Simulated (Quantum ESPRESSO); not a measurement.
Two runs for the O K edge of atom 2 in CdO (Monteponite, Fm-3m). Run A: Quantum ESPRESSO XSpectra, PBE, excited-electron core hole (neutral cell), 12-atom cell with 5.8 Å between holes, 6×6×6 k points, dipole transitions, Lorentzian half width 0.4 eV. Run B differs in one choice.

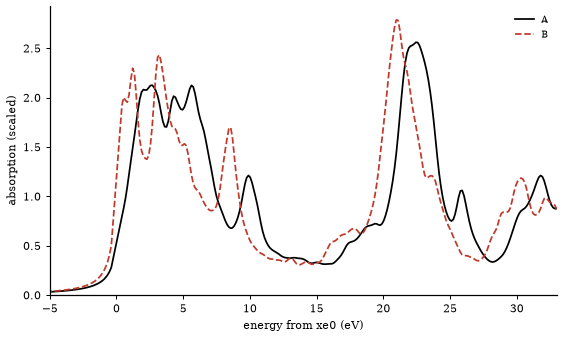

Energy from the energy zero of the input (xe0, at the border of filled and empty states); intensity scaled to a mean of 1 over the first 20 eV.

Question: What was changed?
a) the volume of the cell
b) the plane-wave cutoff
c) the broadening
d) the size of the supercell

(d): run B changes the supercell atoms from 12 to 2, and the k mesh follows the cell. Against the first run the r.m.s. difference is 43 %. A shift of -1.2 eV leaves 17 %. The highest intensity below 16 eV goes from 2.7 eV (2.12) to 3.2 eV (2.43). Other settings could leave a like mark; this is the one that was changed.

Measured cost of this study's runs, whether or not they are used above (PBE, CdO, cutoff 50 Ry), all on 4 MPI ranks of Arm Neoverse V2, shared host:

| program | run | atoms | k-mesh | core hole | wall time |
| --- | --- | --- | --- | --- | --- |
| Quantum ESPRESSO's pw.x | SCF | 2 | 10×10×10 | – | 6 s |
| Quantum ESPRESSO's pw.x | SCF | 12 | 5×5×5 | XCH | 2.6 min |
| Quantum ESPRESSO's xspectra.x | absorption spectrum | 12 | 6×6×6 | XCH | 5.4 min |
| Quantum ESPRESSO's pw.x | SCF (altered settings) | 2 | 9×9×9 | XCH | 5.2 s |
| Quantum ESPRESSO's xspectra.x | absorption spectrum (altered settings) | 2 | 11×11×11 | XCH | 32 s |

Each time is that of one step. Some steps read the files of earlier runs, which need not all be listed here.

[Hosts, paths, dates, database ids (printed as entryN), source tags and the programs' standing remarks are cut or masked in the printed files.]

[Lists of maxima count a maximum above −3 eV only where it reaches 4 % of the highest in the window and stands out from its surroundings by 2 % of it (1.5 % where it reaches 55 %); shoulders and weaker maxima are passed over, and of the rest the first, up to two pre-edge ones and the few strongest are named.]

[This study's Quantum ESPRESSO runs used version 7.5.]
